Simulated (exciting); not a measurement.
# The Br K edge of AgBr from the Bethe–Salpeter equation

AgBr in the cubic space group Fm3̄m, a = 5.740 Å. The absorbing Br atom has six Ag at 2.87 Å as nearest neighbours. The Br K edge comes from the Bethe–Salpeter equation on PBE bands in exciting, an all-electron program, with 19 empty bands on 5 × 5 × 5 k-points and a Lorentzian half width of 1.26 eV. The curves differ in how much of the interaction between the excited electron and the core hole they keep.

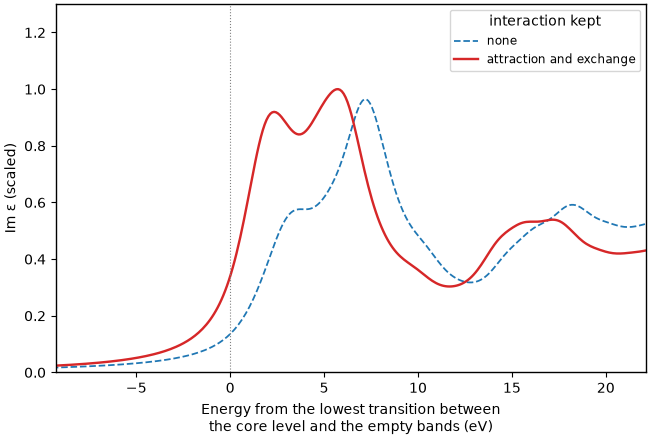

In the range drawn the curve without any interaction is highest at 7.2 eV, the one with the full interaction at 5.7 eV. Of the absorption drawn, the part below 3 eV rises from 11 to 22 %: the attraction between the electron and the hole moves weight down. The first bright line lies 0.1 eV above the plot's zero but 0.4 eV below the lowest transition that this mesh of k-points holds: the core hole attracts the electron, but whether it binds it this run doesn't tell. On 125 k-points such energies aren't converged. With 125 k-points the small features at higher energy aren't all real.

Values given without a source come from calculations.

Wall times in the study that this comes from, which may hold more runs than are used here (exciting, PBE, LAPW, AgBr, 2 atoms), on shared hosts:

| run | k-mesh | empty bands | hardware | runs | wall time |
| --- | --- | --- | --- | --- | --- |
| SCF | 4×4×4 | – | 2 MPI ranks of Arm Neoverse V1 | 2 | 20 to 21 s each |
| core-level BSE | 5×5×5 | 19 | 2 MPI ranks of Arm Neoverse V1 | 1 | 32 min |
| independent-particle core spectrum, from stored matrix elements | 5×5×5 | 19 | 2 threads of Arm Neoverse V1 | 1 | 3 s |

Each time is that of one step. Some steps read the files of earlier runs, which need not all be listed here.
